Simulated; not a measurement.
**EuGe2Ru2: which magnetic order is lowest**

A self-consistent run ends on one state, which hangs on the start. Several orders of EuGe2Ru2 are therefore started and their energies compared.

Method: PBEsol with U = 6 eV on Eu f; plane-wave spin-polarised DFT, collinear, default PAW files, self-consistent single point.

### 1. Set-up

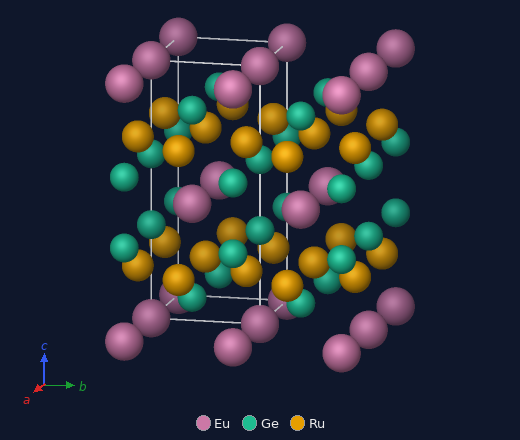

The cell as given, slightly off an axis (europium pink, germanium teal, ruthenium orange). 2×2×1 cells are drawn. This picture shows the conventional cell, with its axes. Some periodic images of atoms are drawn too.

### 2. Run 1 (ferro +)

The first start has every moment pointing the same way.

input.yaml reads:

```yaml
crystal:
  lattice:
    - [-2.1443587905, 2.1443587905, 5.0577433076]
    - [2.1443587905, -2.1443587905, 5.0577433076]
    - [2.1443587905, 2.1443587905, -5.0577433076]
  atoms:
    - { symbol: Eu, position: [0.0, 0.0, 0.0], spin: 7.0 }
    - { symbol: Ge, position: [0.63716466, 0.63716466, 0.0] }
    - { symbol: Ge, position: [0.36283534, 0.36283534, 0.0] }
    - { symbol: Ru, position: [0.25, 0.75, 0.5] }
    - { symbol: Ru, position: [0.75, 0.25, 0.5] }
magnetization:
  spin_polarized: true
kpoints:
  mp_grid: { grid: [14, 14, 14] }
hamiltonian:
  xc: pbesol
  hubbard:
    sites: [{ species: Eu, l: f, u_eff: 6.0 }]
    projectors: ortho-atomic
scf:
  occupations: { method: fermi_dirac, width: 0.1 }
  lower_state_search: "off"
checkpoint:
  write: ground.run
  compress: false
  write_wavefunctions: false
  write_every: 100000
```

On the command line:

```sh
dft run input.yaml --threads 4 --pin off --max-ram 8192MiB --backend cpu --events-out ev --progress --plain --runs-dir out
```

Numbers of over 12 decimals in the logs are rounded to 6 here.

The program printed:

```text
Engine: dft, aarch64-unknown-linux-gnu
Pseudopotentials: kind: paw
Pseudopotential: Eu, paw, valence charge 17, recommended cutoff 420 eV (normal), Eu.paw
Pseudopotential: Ge, paw, valence charge 14, recommended cutoff 420 eV (normal), Ge.paw
Pseudopotential: Ru, paw, valence charge 16, recommended cutoff 420 eV (normal), Ru.paw
Functional definition: PBEsol
  exchange = pbesol_x
  correlation = pbesol_c
Crystal: 5 atoms, lattice volume = 93.028 Å³
Basis set: ecut = 420 eV, 1793 PW (Γ)
Bands: 51, of which v1, the nominal top of the filled ones, is band 39 counted from 1 (38 counted from 0)
Symmetry: 16 space group operations
Space group: I4/mmm (ITA 139), of the structure as read, at distance tolerance 4.5e-5 Å
Magnetic group: BNS 139.531 (UNI 1191), of the structure as read, at distance tolerance 4.5e-5 Å
k-points: 244 of 2744
Non-local potential: Eu, projectors of the file, l = 0: 3, l = 1: 2, l = 2: 2, l = 3: 3
Non-local potential: Ge, projectors of the file, l = 0: 2, l = 1: 2, l = 2: 3, l = 3: 1
Non-local potential: Ru, projectors of the file, l = 0: 3, l = 1: 2, l = 2: 2, l = 3: 1
PAW form: soft (Blöchl's): semilocal exchange-correlation on the pseudo side does not see the compensation charge
PAW frozen core: Eu, regenerated for the run's functional, and the local potential with it (the file was generated under x = pbe(κ = 0.804, μ = 0.219515), c = pbe(β = 0.066725))
PAW frozen core: Ge, regenerated for the run's functional, and the local potential with it (the file was generated under x = pbe(κ = 0.804, μ = 0.219515), c = pbe(β = 0.066725))
PAW frozen core: Ru, regenerated for the run's functional, and the local potential with it (the file was generated under x = pbe(κ = 0.804, μ = 0.219515), c = pbe(β = 0.066725))
PAW one-centre angular grid: Eu, 590 points (default); XC on 64 Gauss nodes
PAW one-centre angular grid: Ge, 590 points (default); XC on 64 Gauss nodes
PAW one-centre angular grid: Ru, 590 points (default); XC on 64 Gauss nodes
Initial density: superposition of atomic densities (chi_scale 0.1, normalization cell)
Starting moments: Σ|m| = 7 μB on 1 of 5 sites
Initial wavefunctions: pseudopotential atomic-orbital guess
Functional: x = pbesol(κ = 0.804, μ = 0.123457), c = pbesol(β = 0.046)
SCF iter   1: F=—  HF=-28806.269099 eV  |F-HF|=—  |Δ(HF+E_count)|=         —  Δρ=2.16e-1 (↑2.16e-1 ↓1.65e-1)  dr2=1.01e1  dr2_m=2.95e1  M=7.364 μB ∫|m|=7.641 μB  β_m=1.00  ethr=3.10e-3  ⟨swp⟩=6.1  Hψ=83345  notcnv=0  defer=8
preconditioner: auto → Kerker (q_TF=auto, 2.644 Å⁻¹)  [metal: Δε(μ)=0.006 eV  Ē_g=15.755 eV  σ=0.100 eV  W_gap=0.02  n_scr=32 (ndim 8)  ℏωp=29.6 eV  f_vac=0.000  D(μ)=3.28/eV (n_scr^D=32)]
spin=Collinear: Kerker preconditioning applied to the charge; magnetization (m = ρ↑ − ρ↓) channel mixes plain (no charge-response kernel on spin).
SCF iter   2: F=—  HF=-28798.732812 eV  |F-HF|=—  |Δ(HF+E_count)|=    7.54e0  Δρ=4.14e-2 (↑4.14e-2 ↓2.30e-2)  dr2=1.70e0  dr2_m=5.34e-1  M=7.117 μB ∫|m|=7.401 μB  β_m=1.00  ethr=3.10e-3  ⟨swp⟩=3.0  Hψ=57036  notcnv=0  defer=2048
SCF iter   3: F=—  HF=-28801.231945 eV  |F-HF|=—  |Δ(HF+E_count)|=    2.50e0  Δρ=1.42e-2 (↑1.42e-2 ↓9.85e-3)  dr2=6.32e-1  dr2_m=1.80e-2  M=7.057 μB ∫|m|=7.288 μB  β_m=1.00  ethr=2.20e-3  ⟨swp⟩=3.9  Hψ=41270  notcnv=0  defer=2089
SCF iter   4: F=—  HF=-28803.203919 eV  |F-HF|=—  |Δ(HF+E_count)|=    1.97e0  Δρ=9.65e-3 (↑9.65e-3 ↓3.52e-3)  dr2=1.04e-1  dr2_m=2.07e-2  M=7.028 μB ∫|m|=7.235 μB  β_m=0.30  ethr=8.21e-4  ⟨swp⟩=3.3  Hψ=46957  notcnv=0  defer=1844
SCF iter   5: F=—  HF=-28805.420784 eV  |F-HF|=—  |Δ(HF+E_count)|=    2.22e0  Δρ=4.65e-3 (↑3.66e-3 ↓4.65e-3)  dr2=2.53e-2  dr2_m=9.69e-3  M=7.046 μB ∫|m|=7.246 μB  β_m=1.00  ethr=1.36e-4  ⟨swp⟩=2.3  Hψ=47670  notcnv=0  defer=1737
SCF iter   6: F=—  HF=-28806.144901 eV  |F-HF|=—  |Δ(HF+E_count)|=   7.24e-1  Δρ=4.74e-3 (↑4.74e-3 ↓2.25e-3)  dr2=1.84e-2  dr2_m=5.82e-3  M=7.034 μB ∫|m|=7.229 μB  β_m=0.30  ethr=3.28e-5  ⟨swp⟩=2.5  Hψ=48732  notcnv=0  defer=1728
SCF iter   7: F=—  HF=-28806.477226 eV  |F-HF|=—  |Δ(HF+E_count)|=   3.32e-1  Δρ=3.98e-3 (↑3.98e-3 ↓1.50e-3)  dr2=8.92e-3  dr2_m=5.74e-3  M=7.032 μB ∫|m|=7.226 μB  β_m=0.30  ethr=2.38e-5  ⟨swp⟩=2.3  Hψ=40857  notcnv=0  defer=1724
Mixer restart at iter 7: flushing history
spin-set hold released at iteration 7 (site moments contracting): the magnetisation degrees of freedom join the quasi-Newton model from the next iteration; the mixer history was flushed
SCF iter   8: F=—  HF=-28806.606538 eV  |F-HF|=—  |Δ(HF+E_count)|=   1.29e-1  Δρ=1.50e-3 (↑1.40e-3 ↓1.50e-3)  dr2=7.14e-4  dr2_m=1.58e-3  M=7.042 μB ∫|m|=7.234 μB  β_m=0.65  ethr=1.16e-5  ⟨swp⟩=2.1  Hψ=37834  notcnv=0  defer=1720
SCF iter   9: F=—  HF=-28806.750554 eV  |F-HF|=—  |Δ(HF+E_count)|=   1.44e-1  Δρ=7.22e-3 (↑7.22e-3 ↓1.04e-3)  dr2=4.29e-2  dr2_m=1.26e-2  M=7.019 μB ∫|m|=7.209 μB  β_m=0.48  ethr=9.28e-7  ⟨swp⟩=3.1  Hψ=64560  notcnv=0  defer=1714
SCF iter  10: F=—  HF=-28806.736920 eV  |F-HF|=—  |Δ(HF+E_count)|=   1.36e-2  Δρ=5.70e-4 (↑4.82e-4 ↓5.70e-4)  dr2=8.36e-5  dr2_m=2.26e-4  M=7.044 μB ∫|m|=7.233 μB  β_m=0.71  ethr=9.28e-7  ⟨swp⟩=3.0  Hψ=49470  notcnv=0  defer=1714
SCF iter  11: F=—  HF=-28806.737079 eV  |F-HF|=—  |Δ(HF+E_count)|=   1.59e-4  Δρ=2.16e-4 (↑2.16e-4 ↓1.90e-4)  dr2=4.42e-5  dr2_m=3.12e-5  M=7.045 μB ∫|m|=7.234 μB  β_m=0.85  ethr=1.09e-7  ⟨swp⟩=2.3  Hψ=39934  notcnv=0  defer=1711
SCF iter  12: F=—  HF=-28806.737086 eV  |F-HF|=—  |Δ(HF+E_count)|=   7.18e-6  Δρ=5.32e-5 (↑5.32e-5 ↓3.64e-5)  dr2=8.42e-6  dr2_m=3.06e-7  M=7.045 μB ∫|m|=7.235 μB  β_m=0.84  ethr=5.74e-8  ⟨swp⟩=2.0  Hψ=38398  notcnv=0  defer=1711
SCF iter  13: F=—  HF=-28806.737085 eV  |F-HF|=—  |Δ(HF+E_count)|=   1.17e-6  Δρ=2.29e-5 (↑2.16e-5 ↓2.29e-5)  dr2=4.88e-6  dr2_m=1.23e-8  M=7.045 μB ∫|m|=7.235 μB  β_m=0.92  ethr=1.09e-8  ⟨swp⟩=2.0  Hψ=40578  notcnv=0  defer=1711
SCF iter  14: F=—  HF=-28806.737085 eV  |F-HF|=—  |Δ(HF+E_count)|=   6.52e-7  Δρ=5.09e-6 (↑4.39e-6 ↓5.09e-6)  dr2=1.10e-7  dr2_m=2.55e-9  M=7.046 μB ∫|m|=7.235 μB  β_m=0.77  ethr=6.33e-9  ⟨swp⟩=2.0  Hψ=29963  notcnv=0  defer=1711
SCF iter  15: F=-28806.737085 eV  HF=-28806.737085 eV  |F-HF|=1.65e-8  |Δ(HF+E_count)|=   5.67e-8  Δρ=6.45e-6 (↑6.45e-6 ↓2.16e-6)  dr2=3.54e-8  dr2_m=9.37e-9  M=7.046 μB ∫|m|=7.235 μB  ethr=1.30e-10  ⟨swp⟩=11.8  Hψ=95149  notcnv=0
SCF 1 converged in 15 iterations: F = -28806.737085 eV  dr2 = 3.54e-8
  greatest PAW one-centre occupation: 1.000 electrons in one spin orbital (limit 2), on the Eu atom at site 0 (counted from 0), in its partial waves of l = 0
SCF converged after 15 iterations
Magnetization: 7.0456 μB (42.0228 up, 34.9772 down)
Absolute magnetization: 7.2350 μB (∫|ρ↑−ρ↓|, with the PAW one-centre terms)
Spin contamination: 0.1237 ħ² per cell (⟨S²⟩ above its minimum at these occupations)
Per-site moments (μB) at R_I (Å): [(6.917276, 1.367701), (-0.00280212, 1.002047), (-0.00280212, 1.002047), (-0.035051, 1.002047), (-0.035051, 1.002047)]
Free energy (F): -28806.737085 eV
Harris-Foulkes:  -28806.737085 eV  (|F-HF|=1.65e-8)
Internal energy: -28806.651980 eV  (E = F + TS)
E sigma→0 (E₀):  -28806.694532 eV
Entropy (-TS):   -0.085105 eV (-17.021 meV/atom)
Fermi energy:    14.839687 eV
--- Per-component energies (eV) ---
  E_band       = -400.374330
  E_kinetic    = 1611.193327
  E_local      = -9534.952661  (includes V_loc(G=0)·N_el)
  E_nonlocal   = 2017.265845
  E_hartree    = 3821.082926
  E_xc         = -706.517758
  E_vxc        = -811.506678  (∫ρ·V_xc dr)
  E_hubbard    = 0.274665  (on-site DFT+U / exact-exchange correction)
  E_vhub       = -20.241117  (the Hubbard potential's part of the band-sum identity)
  E_paw        = -17050.804493  (= ΣΔE_a)
  E_vpaw       = -1304.289795  (= ΣTr[D̂ρ^β])
  E_aug_tail   = 0.000304  (compensation charges beyond the density's cutoff)
  E_ewald      = -8967.123431
  E_core_change = 2.929296  (= ΣΔE_core)
  E_smearing   = -0.085105  (= −TS)
  E_closure    = 0.000000  (closes the sum)
  Σ components = -28806.737085   (vs F -28806.737085, Δ=0.00e0)
Occupation matrices written to <dir>
```

It took 45 s on 4 threads of Arm Neoverse V2, shared host; peak memory 1.9 GiB; 2.8 min of CPU time.

Site moment by atom:

```tsv
atom	site moment (μB)
Eu1	6.92
Ge2	0.00
Ge3	0.00
Ru4	-0.04
Ru5	-0.04
```

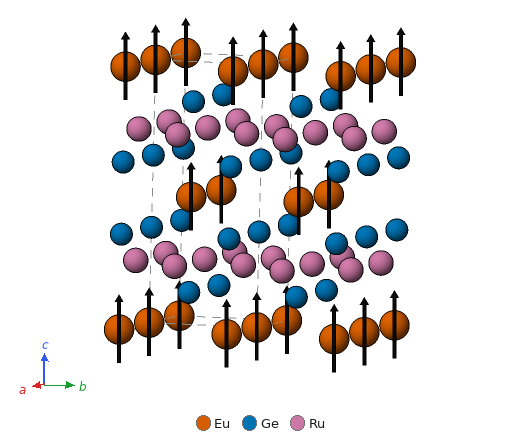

Site moment as arrows, the longest 6.92 μB. Up and down stand for the sign. Arrows give size and sign along the axis of quantisation, drawn up and down the page. 2×2×1 conventional cells are drawn. Some periodic images of atoms are drawn too.

The run ends ferromagnetic, with moments up to 6.92 μB.

### 3. Start 2: antiferro q=(0,0,1/2) +−

Wavevectors q are in fractions of the reciprocal vectors of the first cell as typed.

Opposed moments come next; the k mesh has the same density, so that energies compare.

The cell is doubled to 10 atoms to hold this order.

input.yaml, the sections that differ from step 2:

```yaml
crystal:
  lattice:
    - [-2.1443587905, 2.1443587905, 5.0577433076]
    - [2.1443587905, -2.1443587905, 5.0577433076]
    - [4.288717581, 4.288717581, -10.1154866152]
  atoms:
    - { symbol: Eu, position: [0.0, 0.0, 0.0], spin: 7.0 }
    - { symbol: Eu, position: [0.0, 0.0, 0.5], spin: -7.0 }
    - { symbol: Ge, position: [0.63716466, 0.63716466, 0.0] }
    - { symbol: Ge, position: [0.63716466, 0.63716466, 0.5] }
    - { symbol: Ge, position: [0.36283534, 0.36283534, 0.0] }
    - { symbol: Ge, position: [0.36283534, 0.36283534, 0.5] }
    - { symbol: Ru, position: [0.25, 0.75, 0.25] }
    - { symbol: Ru, position: [0.25, 0.75, 0.75] }
    - { symbol: Ru, position: [0.75, 0.25, 0.25] }
    - { symbol: Ru, position: [0.75, 0.25, 0.75] }
kpoints:
  mp_grid: { grid: [14, 14, 7] }
# magnetization, hamiltonian, scf, checkpoint: as in step 2
```

The program printed:

```text
[...]
Crystal: 10 atoms, lattice volume = 186.055 Å³
Basis set: ecut = 420 eV, 3631 PW (Γ)
Bands: 101, of which v1, the nominal top of the filled ones, is band 77 counted from 1 (76 counted from 0)
Symmetry: 8 space group operations
[...]
k-points: 228 of 1372
[...]
Starting moments: Σ|m| = 14 μB on 2 of 10 sites
Starting magnetic order: antiferromagnet; a translation exchanges its spin sublattices: spin-degenerate at every k-point
[...]
SCF iter   1: F=—  HF=-57612.583388 eV  |F-HF|=—  |Δ(HF+E_count)|=         —  Δρ=1.92e-1 (↑1.92e-1 ↓1.92e-1)  dr2=2.02e1  dr2_m=5.91e1  M=0.000 μB ∫|m|=14.948 μB  β_m=1.00  ethr=3.10e-3  ⟨swp⟩=5.3  Hψ=75417  notcnv=0  defer=1006
[...]
SCF iter  15: F=-57613.461277 eV  HF=-57613.461277 eV  |F-HF|=2.43e-8  |Δ(HF+E_count)|=   4.69e-8  Δρ=4.16e-6 (↑4.16e-6 ↓4.16e-6)  dr2=5.37e-8  dr2_m=1.29e-8  M=0.000 μB ∫|m|=14.251 μB  ethr=6.49e-11  ⟨swp⟩=13.7  Hψ=103738  notcnv=0
SCF 1 converged in 15 iterations: F = -57613.461277 eV  dr2 = 5.37e-8
[...]
SCF converged after 15 iterations
Magnetization: 0.0000 μB (77.0000 up, 77.0000 down)
Absolute magnetization: 14.2541 μB (∫|ρ↑−ρ↓|, with the PAW one-centre terms)
[...]
Per-site moments (μB) at R_I (Å): [(6.906403, 1.367701), (-6.906403, 1.367701), (-0.00253717, 1.002047), (0.00253717, 1.002047), (-0.00253717, 1.002047), (0.00253717, 1.002047), (2.6093842556903786e-17, 1.002047), (-1.6827412956143822e-16, 1.002047), (-1.1519882671080205e-16, 1.002047), (-6.961547072162606e-17, 1.002047)]
Free energy (F): -57613.461277 eV
[...]
Internal energy: -57613.290600 eV  (E = F + TS)
E sigma→0 (E₀):  -57613.375938 eV
Entropy (-TS):   -0.170677 eV (-17.068 meV/atom)
Fermi energy:    14.840906 eV
[...]
Occupation matrices written to <dir>
```

The job ended after 89 s (4 threads; peak memory 5.7 GiB).

Site moment by atom:

```tsv
atom	site moment (μB)
Eu1	6.91
Eu2	-6.91
Ge3	0.00
Ge4	0.00
Ge5	0.00
Ge6	0.00
Ru7	0.00
Ru8	0.00
Ru9	0.00
Ru10	0.00
```

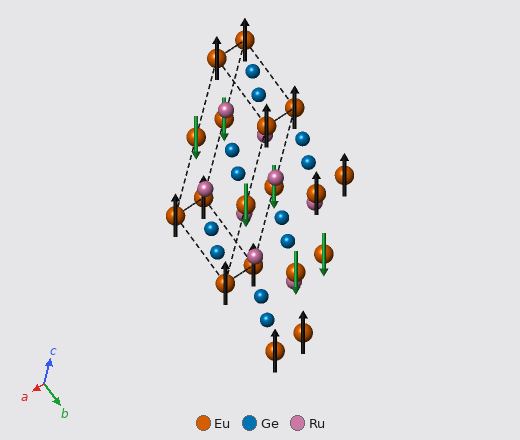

Site moment as arrows, the longest 6.91 μB. Up and down stand for the sign. Arrows give size and sign along the axis of quantisation, drawn up and down the page. The two directions have two colours. 1×2×1 cells are drawn. Some periodic images of atoms are drawn too.

The run ends antiferromagnetic, with moments up to 6.91 μB, 1.29 meV an atom above the first run in free energy.

(Continued in part 2 of 2.)

[Logs and program files are shortened in this print: banners, set-up blocks, solver, clock and traceback lines can be left out without a mark of their own.]

[Logs are printed without paths, hosts, clocks, repeated set-up lines and the standing remarks that a program may print on its own settings, such as how far it seeks lower states.]

[Hosts, paths, dates, database ids (printed as entryN), source tags and the programs' standing remarks are cut or masked in the printed files.]

[Where a cell is said to come from a database of computed structures, the database is the Materials Project.]
